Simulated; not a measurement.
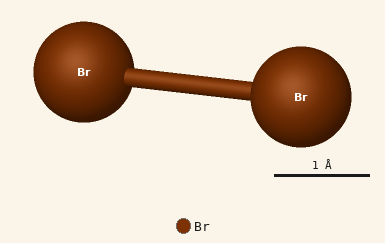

The structure (ball-and-stick view, seen at a tilt). Bond lengths as drawn: Br–Br 2.56 Å.

## Br2: single-point calculation

- system: Br2
- method: RKS PBE0-D4/def2-TZVPPD

The input adds 1 ghost centres (basis functions without nuclei or electrons, not drawn) at the places of a partner molecule, so the energy is that in the basis of the pair. The geometry: rigid move from PBE0-D4/def2-TZVPD.

Input:
```yaml
crystal:
  periodic: [false, false, false]
  atoms:
    - {symbol: Br, position_ang: [1.152776, -0.099299, 2.365451]}
    - {symbol: Br, position_ang: [0.032410, -0.002793, 0.066499]}
basis:
  gaussian:
    orbitals: "def2-TZVPPD.json"
    ghost_atoms:
      - {symbol: Cl, position_ang: [-1.079307, 0.092972, -2.214693]}
hamiltonian: {xc: pbe0, dispersion: d4}
```

Run on 4 threads of Arm Neoverse N1, 23 GiB of memory available, shared host.

Launch command:
```bash
dft run in.yaml --threads 4 --pin off --events-out ev --progress --plain --max-ram 9574MiB
```

The program's output:
```
Functional definition: PBE0
  name "PBE0"
  cite "Adamo & Barone, J. Chem. Phys. 110, 6158 (1999) doi:10.1063/1.478522"
  cite "Perdew, Burke & Ernzerhof, Phys. Rev. Lett. 77, 3865 (1996) doi:10.1103/PhysRevLett.77.3865"
  parent pbe
  parameter a = 0.25
  parameter kappa = 0.804
  parameter beta = 0.06672455060314922
  exchange = (1 - a)*pbe_x(kappa = kappa, mu = beta*pi^2/3) + a*exact_x
  correlation = pbe_c(beta = beta)
1267 factors; their error is unknown
mean field evaluation 1: about -140075.1041 eV, gradient 9.4e0 eV
mean field evaluation 2: about -140075.1853 eV, gradient 5.0e0 eV
mean field evaluation 4: about -140075.2073 eV, gradient 1.9e-1 eV
mean field evaluation 8: about -140075.8388 eV, gradient 3.3e-2 eV
mean field -140075.83880717 eV, -5147.6921293497 hartree, gradient 3.1e-5 eV, S^2 0.000000; 0 other end points of the search recorded, 0 dependent functions left out
reference -140075.83884188 eV, -5147.6921306254 hartree; 35, 35 occupied and 130, 130 virtual orbitals, 1267 factors
Total energy: -140075.87187616 eV, -5147.6933446127 hartree
```

Summary:

- outcome: converged
- total energy: −140075.8719 eV
- mean-field energy: −140075.8388 eV
- dispersion energy: −0.0330 eV
- SCF solution under orbital rotations: stable
- wall time: 2.5 s (CPU time 8.8 s)
- peak memory: 0.38 GiB
